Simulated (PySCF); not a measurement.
**trimethylsilane (C₃H₁₀Si): NMR shifts and electronic excitations in gas and solvents**

Aim: compute the NMR shifts and electronic excitations of trimethylsilane (C₃H₁₀Si) (`C[SiH](C)C`), and see what a dielectric continuum does where one was used.

The runs use PySCF 2.14.0, with density-fitted response routines of our own; the level of theory stands in each step. All values are computed, except where a source is named. Atoms count from 0, in the outputs and in this text.

**The experiment to reproduce.**

C. Corminboeuf, T. Heine, J. Weber, Chem. Phys. Lett. 357 (2002) 1 reports: 29Si shift of Si1 against TMS (phase not stated) -15.5 ppm.

NIST CCCBDB Release 22 (SRD 101), experimental dipoles reports, for the gas: dipole moment 0.525 D.

The runs below are set against these values where they give the same quantity.

## Step 1: The molecule as given

14 atoms, charge 0, multiplicity 1; geometry from: GFN2-xTB. The atoms were then displaced at random by about 0.01 Å, so the start is not that level's minimum.

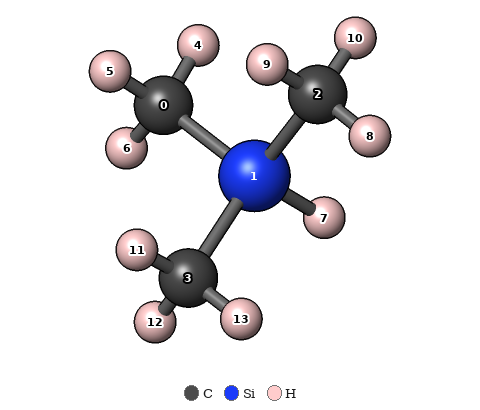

As it starts; carbon dark grey, silicon blue, hydrogen pink, atoms numbered.

## Step 2: Optimising the geometry at PBE0-D3(BJ)/def2-TZVP

The job: settings as JSON, then the geometry in Å.

```
{"job": {"xc": "PBE0", "basis": "def2-TZVP", "d3": "d3bj", "grid": 2, "shake": 0.01, "kind": "geom"}, "charge": 0, "multiplicity": 1}
C      0.199130     1.691710    -0.507460
Si    -0.127270     0.120120     0.484870
C     -1.576590    -0.858850    -0.298010
C      1.488810    -0.938880     0.476190
H     -0.706670     2.343360    -0.529220
H      0.429010     1.504750    -1.547980
H      1.003410     2.296140    -0.089980
H     -0.449500     0.483910     1.872480
H     -1.753530    -1.765880     0.281820
H     -1.342870    -1.137780    -1.307170
H     -2.482980    -0.278810    -0.286380
H      1.751160    -1.219990    -0.522810
H      2.263530    -0.399680     0.914800
H      1.297190    -1.855200     1.051120
```

Launch:

```console
> OMP_NUM_THREADS=2 python probes_run.py task.json out
```

One launch serves the whole session: the jobs run in the order shown.

Standard output:

```text
step   0  E = -409.64186243  max force = 0.052292
step   1  E = -409.64626587  max force = 0.010859
step   2  E = -409.64704065  max force = 0.002230
step   3  E = -409.64727258  max force = 0.002637
step   4  E = -409.64734782  max force = 0.001670
step   5  E = -409.64736631  max force = 0.000400
step   6  E = -409.64737317  max force = 0.000324
optimisation converged
```

It took 2.3 min on 2 threads of Intel Xeon at 2.70GHz, shared host; peak memory 0.97 GiB.

The steps of the relaxation:

```tsv
step	energy from step 0 (eV)	largest force component (eV/Å)
0	0.0000	2.6890
1	-0.1198	0.5584
2	-0.1409	0.1147
3	-0.1472	0.1356
4	-0.1493	0.0859
5	-0.1498	0.0206
6	-0.1500	0.0167
```

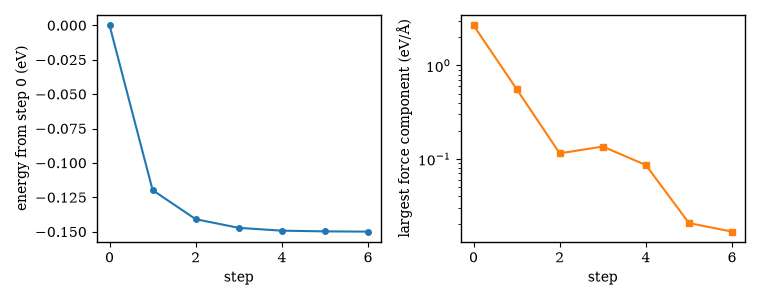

Energy and largest force along the relaxation.

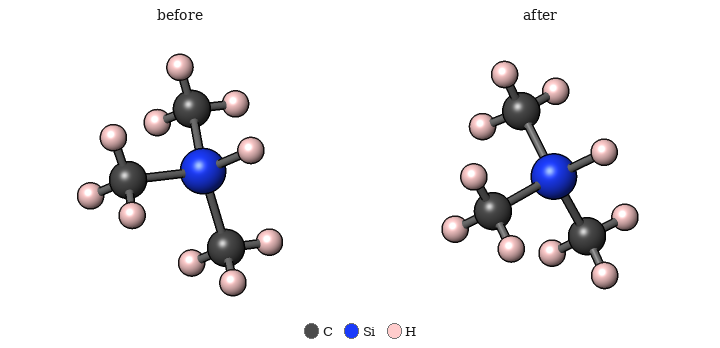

The geometry before (left) and after (right).

Close pairs (by a distance rule), those that changed most:

```tsv
bond	before (Å)	after (Å)	change (Å)
Si1–C3	1.932	1.874	-0.058
C3–H12	1.041	1.093	+0.052
Si1–C2	1.916	1.873	-0.043
Si1–H7	1.470	1.494	+0.024
C0–H4	1.116	1.093	-0.023
C3–H11	1.070	1.094	+0.023
C2–H9	1.073	1.094	+0.021
C2–H10	1.076	1.093	+0.017
```

The end geometry stands in the next job.

```tsv
at the end point	value
rotational constants (GHz, main isotopes)	5.338, 5.322, 3.149
dipole moment (D)	0.60
```

## Step 3: NMR shieldings: PBE0/pcSseg-2

The job: settings as JSON, then the geometry in Å.

```
{"job": {"kind": "nmr", "xc": "PBE0", "basis": "pcSseg-2"}, "charge": 0, "multiplicity": 1}
C     -0.418667     1.649364    -0.515664
Si    -0.088686     0.090933     0.470012
C     -1.228122    -1.288259    -0.085824
C      1.701938    -0.427215     0.278590
H     -1.455290     1.976512    -0.404727
H     -0.231848     1.481453    -1.580111
H      0.228023     2.466945    -0.187180
H     -0.350346     0.374179     1.913561
H     -1.093962    -2.180767     0.530488
H     -1.025512    -1.564957    -1.124276
H     -2.276485    -0.987813    -0.017034
H      1.947998    -0.592308    -0.774078
H      2.376695     0.341596     0.664125
H      1.906327    -1.353898     0.819966
```

Level: GIAO PBE0/pcSseg-2 NMR shielding, non-relativistic, gas phase.

Standard output:

```text
coarse grid: 11088 points
cycle   1  E = -409.5735678599  dE = -3.852e-02  |g| = 5.266e-01  |ddm| = 2.350e+00
cycle   2  E = -409.5566612432  dE =  1.691e-02  |g| = 5.763e-01  |ddm| = 6.787e-01
cycle   3  E = -409.6428175470  dE = -8.616e-02  |g| = 2.470e-02  |ddm| = 3.745e-01
cycle   4  E = -409.6429606324  dE = -1.431e-04  |g| = 1.024e-02  |ddm| = 3.409e-02
cycle   5  E = -409.6429866577  dE = -2.603e-05  |g| = 1.064e-03  |ddm| = 9.723e-03
cycle   6  E = -409.6429870100  dE = -3.523e-07  |g| = 2.904e-04  |ddm| = 1.430e-03
final grid: 99272 points
cycle   7  E = -409.6475377337  dE = -8.364e-05  |g| = 7.423e-03  |ddm| = 3.286e-02
cycle   8  E = -409.6475340537  dE =  3.680e-06  |g| = 8.325e-03  |ddm| = 8.871e-03
cycle   9  E = -409.6475513230  dE = -1.727e-05  |g| = 2.356e-04  |ddm| = 4.943e-03
cycle  10  E = -409.6475513324  dE = -9.408e-09  |g| = 1.090e-04  |ddm| = 3.104e-04
cycle  11  E = -409.6475513358  dE = -3.312e-09  |g| = 2.519e-05  |ddm| = 1.204e-04
cycle  12  E = -409.6475513359  dE = -1.019e-10  |g| = 2.737e-06  |ddm| = 1.919e-05
converged SCF energy = -409.6475513359

GIAO shielding tensors (ppm)
atom      isotropic    diamagn.    paramagn.     s11        s22        s33       span
  0 C      188.133     246.298     -58.165    184.606    187.939    191.854      7.248
  1 Si     358.564     879.122    -520.558    328.583    373.265    373.844     45.261
  2 C      188.181     246.276     -58.094    184.450    188.199    191.895      7.445
  3 C      188.164     246.340     -58.177    184.950    187.674    191.868      6.918
  4 H       31.385      30.511       0.874     27.067     28.708     38.380     11.313
  5 H       31.574      31.498       0.076     27.921     29.333     37.469      9.548
  6 H       31.372      30.504       0.868     27.057     28.726     38.333     11.277
  7 H       27.014      30.199      -3.185     24.682     24.743     31.618      6.937
  8 H       31.368      30.475       0.893     27.085     28.637     38.382     11.298
  9 H       31.569      31.482       0.087     27.902     29.339     37.465      9.563
 10 H       31.394      30.530       0.864     27.037     28.804     38.341     11.304
 11 H       31.583      31.504       0.080     27.923     29.337     37.491      9.568
 12 H       31.360      30.487       0.873     27.078     28.635     38.366     11.288
 13 H       31.393      30.544       0.849     27.047     28.798     38.334     11.287
```

Wall time 62 s (2 threads of Intel Xeon at 2.70GHz, shared host); peak memory 2 GiB.

The references, computed at this level on geometries of the same kind, shield at (ppm): 1H TMS 31.52, 13C TMS 186.0, 29Si TMS 342.2. Their shielding less the atom's gives the shift. The references are single molecules in the gas phase. Atoms listed in one row are averaged.

```tsv
atoms	environment	σ (ppm)	δ (ppm)	measured
C0, C2, C3	methyl carbon bonded to Si	188.2	-2.1	–
H7	hydrogen on a silicon bonded to 3 C	27.01	4.51	–
H4, H5, H6, H8, H9 and 4 more	hydrogen on a methyl carbon bonded to Si	31.44	0.08	–
Si1	silicon bonded to 3 C, H	358.6	-16.4	-15.5
```

Sources of the measured values: C. Corminboeuf, T. Heine, J. Weber, Chem. Phys. Lett. 357 (2002) 1, against TMS.

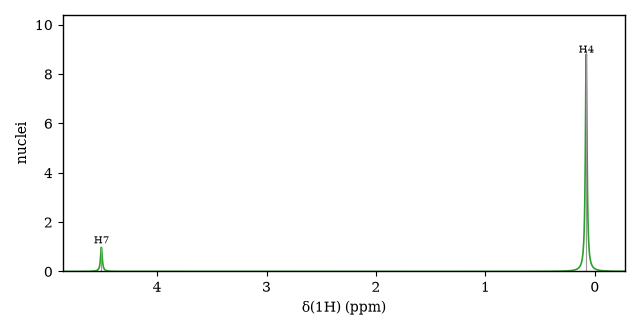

1H lines at the computed shifts, without couplings. Lines are broadened to a width of 0.02 ppm (Lorentzian).

The run also stored atomic charges by several schemes (e):

```tsv
atoms	Mulliken	IAO	Hirshfeld	ESP fit
C0, C2, C3	-0.28	-0.75	-0.23	-0.79
Si1	0.62	0.98	0.38	1.03
```

Mulliken charges:

C0 -0.28; Si1 0.62; C2 -0.28; C3 -0.29; H4 0.05; H5 0.04; H6 0.05; H7 -0.16; H8 0.05; H9 0.04; H10 0.05; H11 0.04; H12 0.05; H13 0.05

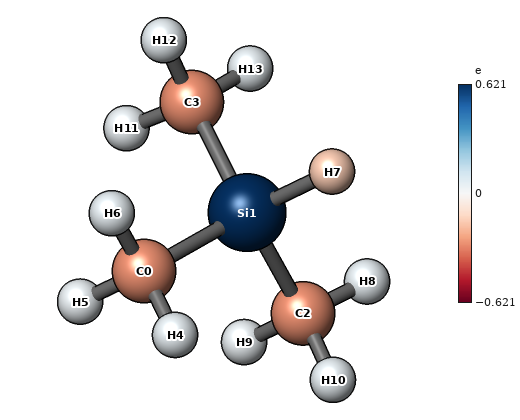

Mulliken charges, as colours on the atoms.

Mayer bond orders: C0–Si1 0.94, Si1–C2 0.94, Si1–C3 0.94.

The fields below are evaluated on a grid from the run's orbitals.

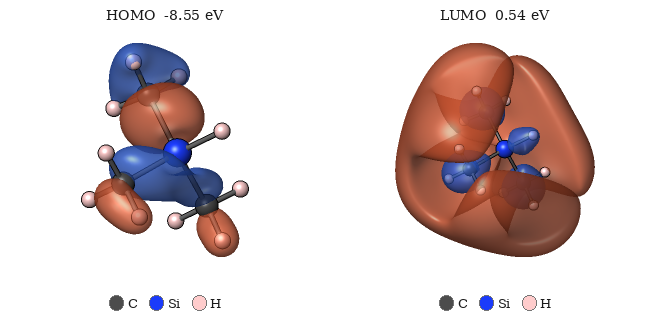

PBE0/pcSseg-2 orbitals near the gap, drawn at the value that encloses 70 % of each; the two colours are the two signs.

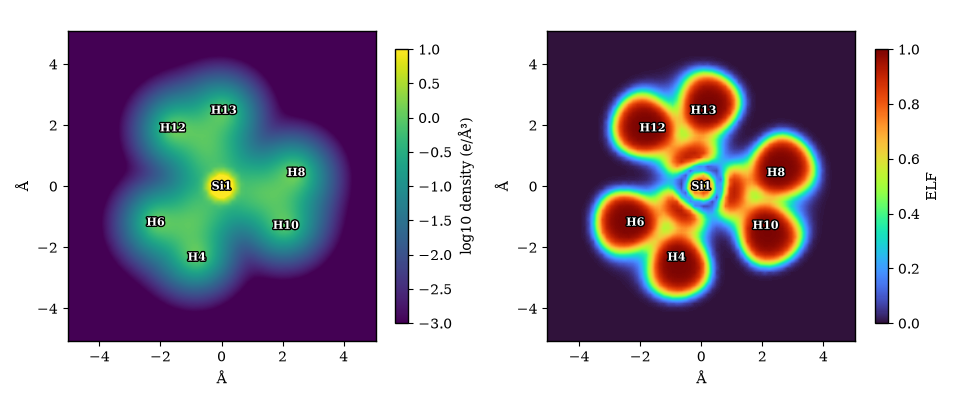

Density (left) and ELF (right) in a plane through or near 7 of the atoms.

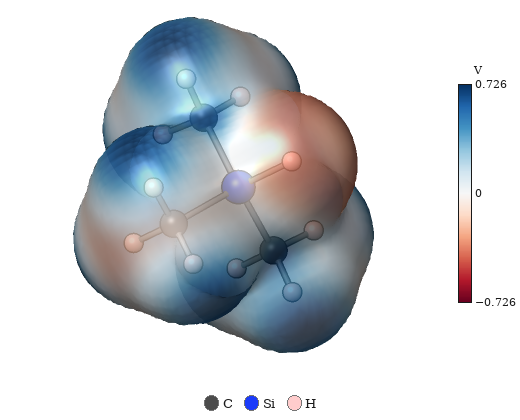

Electrostatic potential on the surface of density 0.002 e/bohr³; red is low, blue high. It runs from -0.36 to 0.73 V.

## Step 4: NMR shieldings: KT3/pcSseg-2

Same as in step 3 but for these lines:

```diff
@@ -1,2 +1,2 @@
-{"job": {"kind": "nmr", "xc": "PBE0", "basis": "pcSseg-2"}, "charge": 0, "multiplicity": 1}
+{"job": {"kind": "nmr", "xc": "KT3", "basis": "pcSseg-2", "pop": false}, "charge": 0, "multiplicity": 1}
 C     -0.418667     1.649364    -0.515664
```

With the program's defaults for keys left out, this is: GIAO KT3/pcSseg-2 NMR shielding, non-relativistic, gas phase.

Standard output:

```text
coarse grid: 11088 points
cycle   1  E = -414.0478930339  dE = -7.293e-02  |g| = 6.827e-01  |ddm| = 2.320e+00
cycle   2  E = -413.8930734401  dE =  1.548e-01  |g| = 9.868e-01  |ddm| = 1.252e+00
cycle   3  E = -414.1752610408  dE = -2.822e-01  |g| = 5.595e-02  |ddm| = 8.515e-01
cycle   4  E = -414.1760958239  dE = -8.348e-04  |g| = 2.363e-02  |ddm| = 8.780e-02
cycle   5  E = -414.1762557104  dE = -1.599e-04  |g| = 3.711e-03  |ddm| = 2.642e-02
cycle   6  E = -414.1762580209  dE = -2.311e-06  |g| = 7.064e-04  |ddm| = 4.192e-03
final grid: 99272 points
cycle   7  E = -414.1926674886  dE = -2.819e-04  |g| = 1.057e-02  |ddm| = 6.891e-02
cycle   8  E = -414.1926702997  dE = -2.811e-06  |g| = 5.390e-03  |ddm| = 4.885e-03
cycle   9  E = -414.1926722252  dE = -1.926e-06  |g| = 1.015e-03  |ddm| = 3.337e-03
cycle  10  E = -414.1926725195  dE = -2.944e-07  |g| = 1.778e-04  |ddm| = 1.182e-03
cycle  11  E = -414.1926725286  dE = -9.092e-09  |g| = 4.869e-05  |ddm| = 1.894e-04
cycle  12  E = -414.1926725292  dE = -5.706e-10  |g| = 1.297e-05  |ddm| = 4.022e-05
converged SCF energy = -414.1926725292

GIAO shielding tensors (ppm)
atom      isotropic    diamagn.    paramagn.     s11        s22        s33       span
  0 C      184.919     245.284     -60.365    181.403    184.321    189.033      7.630
  1 Si     374.409     881.719    -507.310    345.723    388.463    389.041     43.318
  2 C      184.962     245.269     -60.307    181.242    184.564    189.080      7.838
  3 C      184.951     245.330     -60.379    181.754    184.050    189.049      7.295
  4 H       31.476      30.402       1.074     27.351     28.932     38.145     10.794
  5 H       31.694      31.563       0.130     28.244     29.548     37.288      9.044
  6 H       31.463      30.396       1.067     27.339     28.950     38.100     10.762
  7 H       27.215      30.594      -3.379     24.962     25.023     31.661      6.699
  8 H       31.459      30.365       1.094     27.365     28.863     38.147     10.782
  9 H       31.688      31.546       0.142     28.225     29.554     37.284      9.059
 10 H       31.485      30.424       1.061     27.322     29.027     38.107     10.785
 11 H       31.703      31.568       0.134     28.245     29.553     37.310      9.064
 12 H       31.451      30.378       1.073     27.360     28.861     38.132     10.772
 13 H       31.484      30.438       1.046     27.332     29.020     38.100     10.768
```

Wall time 53 s (2 threads of Intel Xeon at 2.70GHz, shared host); peak memory 1.7 GiB.

Key values: δ C0 -1.7, Si1 -15.1, H7 4.41, H4 0.09 ppm (means over like atoms).

## Step 5: Shielding tensors: wB97X-D/pcSseg-2

Same as in step 4 but for these lines:

```diff
@@ -1,2 +1,2 @@
-{"job": {"kind": "nmr", "xc": "KT3", "basis": "pcSseg-2", "pop": false}, "charge": 0, "multiplicity": 1}
+{"job": {"kind": "nmr", "xc": "wB97X-D", "basis": "pcSseg-2", "pop": false}, "charge": 0, "multiplicity": 1}
 C     -0.418667     1.649364    -0.515664
```

Method: GIAO wB97X-D/pcSseg-2 NMR shielding, non-relativistic, gas phase.

Standard output:

```text
coarse grid: 11088 points
cycle   1  E = -409.8457403848  dE =  4.003e-02  |g| = 3.655e-01  |ddm| = 2.343e+00
cycle   2  E = -409.8629523311  dE = -1.721e-02  |g| = 2.590e-01  |ddm| = 3.517e-01
cycle   3  E = -409.8787483844  dE = -1.580e-02  |g| = 1.905e-02  |ddm| = 1.435e-01
cycle   4  E = -409.8788843281  dE = -1.359e-04  |g| = 4.239e-03  |ddm| = 3.139e-02
cycle   5  E = -409.8788887955  dE = -4.467e-06  |g| = 9.619e-04  |ddm| = 5.261e-03
final grid: 99272 points
cycle   6  E = -409.8881220975  dE = -2.138e-04  |g| = 6.668e-03  |ddm| = 4.335e-02
cycle   7  E = -409.8881272500  dE = -5.152e-06  |g| = 5.001e-03  |ddm| = 8.362e-03
cycle   8  E = -409.8881328412  dE = -5.591e-06  |g| = 2.858e-04  |ddm| = 2.613e-03
cycle   9  E = -409.8881328770  dE = -3.586e-08  |g| = 7.957e-05  |ddm| = 5.913e-04
cycle  10  E = -409.8881328789  dE = -1.870e-09  |g| = 1.914e-05  |ddm| = 1.101e-04
cycle  11  E = -409.8881328791  dE = -2.040e-10  |g| = 4.361e-06  |ddm| = 5.077e-05
converged SCF energy = -409.8881328791

GIAO shielding tensors (ppm)
atom      isotropic    diamagn.    paramagn.     s11        s22        s33       span
  0 C      188.422     246.447     -58.025    185.021    188.543    191.701      6.680
  1 Si     358.484     878.757    -520.273    327.618    373.640    374.195     46.576
  2 C      188.470     246.420     -57.950    184.874    188.799    191.737      6.863
  3 C      188.448     246.483     -58.035    185.339    188.294    191.711      6.371
  4 H       31.506      30.668       0.838     27.204     28.838     38.476     11.272
  5 H       31.676      31.697      -0.021     28.021     29.443     37.565      9.544
  6 H       31.493      30.659       0.834     27.194     28.856     38.430     11.235
  7 H       27.176      30.239      -3.063     24.837     24.897     31.792      6.955
  8 H       31.491      30.629       0.862     27.225     28.768     38.479     11.254
  9 H       31.670      31.679      -0.008     28.002     29.448     37.562      9.560
 10 H       31.514      30.685       0.829     27.172     28.932     38.437     11.265
 11 H       31.685      31.704      -0.019     28.023     29.447     37.586      9.563
 12 H       31.481      30.642       0.839     27.216     28.765     38.461     11.245
 13 H       31.513      30.702       0.811     27.183     28.927     38.430     11.247
```

Wall time 56 s (2 threads of Intel Xeon at 2.70GHz, shared host); peak memory 2 GiB.

Key values: δ C0 -2.2, Si1 -17.0, H7 4.46, H4 0.08 ppm (means over like atoms).

## Step 6: Nuclear shieldings: B97-2/pcSseg-2

Same as in step 5 but for these lines:

```diff
@@ -1,2 +1,2 @@
-{"job": {"kind": "nmr", "xc": "wB97X-D", "basis": "pcSseg-2", "pop": false}, "charge": 0, "multiplicity": 1}
+{"job": {"kind": "nmr", "xc": "B97-2", "basis": "pcSseg-2", "pop": false}, "charge": 0, "multiplicity": 1}
 C     -0.418667     1.649364    -0.515664
```

With the program's defaults for keys left out, this is: GIAO B97-2/pcSseg-2 NMR shielding, non-relativistic, gas phase.

Standard output:

```text
coarse grid: 11088 points
cycle   1  E = -409.8209270588  dE = -5.752e-02  |g| = 5.345e-01  |ddm| = 2.362e+00
cycle   2  E = -409.7990714998  dE =  2.186e-02  |g| = 5.997e-01  |ddm| = 7.093e-01
cycle   3  E = -409.8939575064  dE = -9.489e-02  |g| = 2.541e-02  |ddm| = 3.993e-01
cycle   4  E = -409.8941161363  dE = -1.586e-04  |g| = 1.183e-02  |ddm| = 3.771e-02
cycle   5  E = -409.8941529060  dE = -3.677e-05  |g| = 1.078e-03  |ddm| = 1.116e-02
cycle   6  E = -409.8941532657  dE = -3.597e-07  |g| = 3.225e-04  |ddm| = 1.550e-03
final grid: 99272 points
cycle   7  E = -409.8962706845  dE = -9.483e-05  |g| = 3.910e-03  |ddm| = 3.472e-02
cycle   8  E = -409.8962706692  dE =  1.528e-08  |g| = 3.034e-03  |ddm| = 3.559e-03
cycle   9  E = -409.8962727248  dE = -2.056e-06  |g| = 7.245e-04  |ddm| = 2.149e-03
cycle  10  E = -409.8962728466  dE = -1.217e-07  |g| = 6.986e-05  |ddm| = 4.670e-04
cycle  11  E = -409.8962728474  dE = -8.348e-10  |g| = 2.759e-05  |ddm| = 7.619e-05
converged SCF energy = -409.8962728474

GIAO shielding tensors (ppm)
atom      isotropic    diamagn.    paramagn.     s11        s22        s33       span
  0 C      187.306     246.386     -59.081    183.978    187.163    190.775      6.797
  1 Si     364.277     879.752    -515.475    334.796    378.732    379.304     44.508
  2 C      187.352     246.367     -59.015    183.830    187.414    190.813      6.983
  3 C      187.335     246.434     -59.099    184.309    186.908    190.788      6.479
  4 H       31.496      30.565       0.931     27.260     28.871     38.358     11.098
  5 H       31.683      31.671       0.012     28.101     29.479     37.470      9.370
  6 H       31.484      30.559       0.924     27.250     28.889     38.312     11.063
  7 H       27.223      30.546      -3.323     24.912     24.973     31.785      6.873
  8 H       31.480      30.528       0.952     27.277     28.801     38.360     11.083
  9 H       31.678      31.654       0.024     28.082     29.484     37.467      9.385
 10 H       31.505      30.586       0.919     27.229     28.966     38.319     11.090
 11 H       31.692      31.676       0.016     28.102     29.482     37.491      9.389
 12 H       31.472      30.542       0.930     27.272     28.799     38.344     11.072
 13 H       31.504      30.601       0.903     27.240     28.960     38.312     11.072
```

Wall time 44 s (2 threads of Intel Xeon at 2.70GHz, shared host); peak memory 1.9 GiB.

Key values: δ C0 -2.0, Si1 -15.8, H7 4.41, H4 0.08 ppm (means over like atoms).

## Step 7: Nuclear shieldings: WP04/pcSseg-2 in chloroform

Same as in step 6 but for these lines:

```diff
@@ -1,2 +1,2 @@
-{"job": {"kind": "nmr", "xc": "B97-2", "basis": "pcSseg-2", "pop": false}, "charge": 0, "multiplicity": 1}
+{"job": {"kind": "nmr", "xc": "WP04", "basis": "pcSseg-2", "pop": false, "solvent": "chloroform"}, "charge": 0, "multiplicity": 1}
 C     -0.418667     1.649364    -0.515664
```

With the program's defaults for keys left out, this is: GIAO WP04/pcSseg-2 NMR shielding, non-relativistic, IEF-PCM chloroform.

Standard output:

```text
coarse grid: 11088 points
cycle   1  E = -416.3937252914  dE = -7.655e-02  |g| = 8.176e-01  |ddm| = 2.352e+00
cycle   2  E = -416.3028132007  dE =  9.091e-02  |g| = 9.685e-01  |ddm| = 1.063e+00
cycle   3  E = -416.5576030567  dE = -2.548e-01  |g| = 4.788e-02  |ddm| = 6.434e-01
cycle   4  E = -416.5581064364  dE = -5.034e-04  |g| = 1.108e-02  |ddm| = 4.571e-02
cycle   5  E = -416.5581356365  dE = -2.920e-05  |g| = 3.577e-03  |ddm| = 1.098e-02
cycle   6  E = -416.5581382469  dE = -2.610e-06  |g| = 5.606e-04  |ddm| = 3.168e-03
final grid: 99272 points
cycle   7  E = -416.5681271227  dE = -1.413e-04  |g| = 8.663e-03  |ddm| = 4.403e-02
cycle   8  E = -416.5681169507  dE =  1.017e-05  |g| = 1.060e-02  |ddm| = 1.058e-02
cycle   9  E = -416.5681450957  dE = -2.815e-05  |g| = 3.719e-04  |ddm| = 6.231e-03
cycle  10  E = -416.5681451165  dE = -2.080e-08  |g| = 1.254e-04  |ddm| = 2.913e-04
cycle  11  E = -416.5681451185  dE = -1.969e-09  |g| = 1.976e-05  |ddm| = 9.861e-05
cycle  12  E = -416.5681451186  dE = -1.080e-10  |g| = 4.503e-06  |ddm| = 2.042e-05
converged SCF energy = -416.5681451186

GIAO shielding tensors (ppm)
atom      isotropic    diamagn.    paramagn.     s11        s22        s33       span
  0 C      176.718     245.744     -69.026    173.610    176.502    180.043      6.433
  1 Si     343.995     881.450    -537.454    313.462    358.989    359.535     46.073
  2 C      176.762     245.727     -68.966    173.491    176.714    180.080      6.589
  3 C      176.740     245.808     -69.068    173.898    176.270    180.052      6.154
  4 H       31.736      30.874       0.862     27.789     29.302     38.117     10.328
  5 H       31.849      32.094      -0.245     28.494     29.784     37.270      8.776
  6 H       31.727      30.873       0.854     27.782     29.320     38.077     10.295
  7 H       28.155      31.317      -3.162     25.939     25.994     32.532      6.593
  8 H       31.723      30.833       0.890     27.811     29.237     38.122     10.311
  9 H       31.846      32.079      -0.233     28.478     29.790     37.269      8.791
 10 H       31.741      30.898       0.842     27.755     29.387     38.079     10.324
 11 H       31.856      32.098      -0.243     28.493     29.786     37.287      8.794
 12 H       31.718      30.853       0.865     27.809     29.239     38.108     10.299
 13 H       31.743      30.921       0.822     27.769     29.385     38.074     10.305
```

Run time: 46 s. Hardware: 2 threads of Intel Xeon at 2.70GHz, shared host; peak memory 2 GiB.

This run: δ C0 -1.6, Si1 -14.9, H7 3.71, H4 0.10 ppm (means over like atoms).

[end of part 1 of 2]
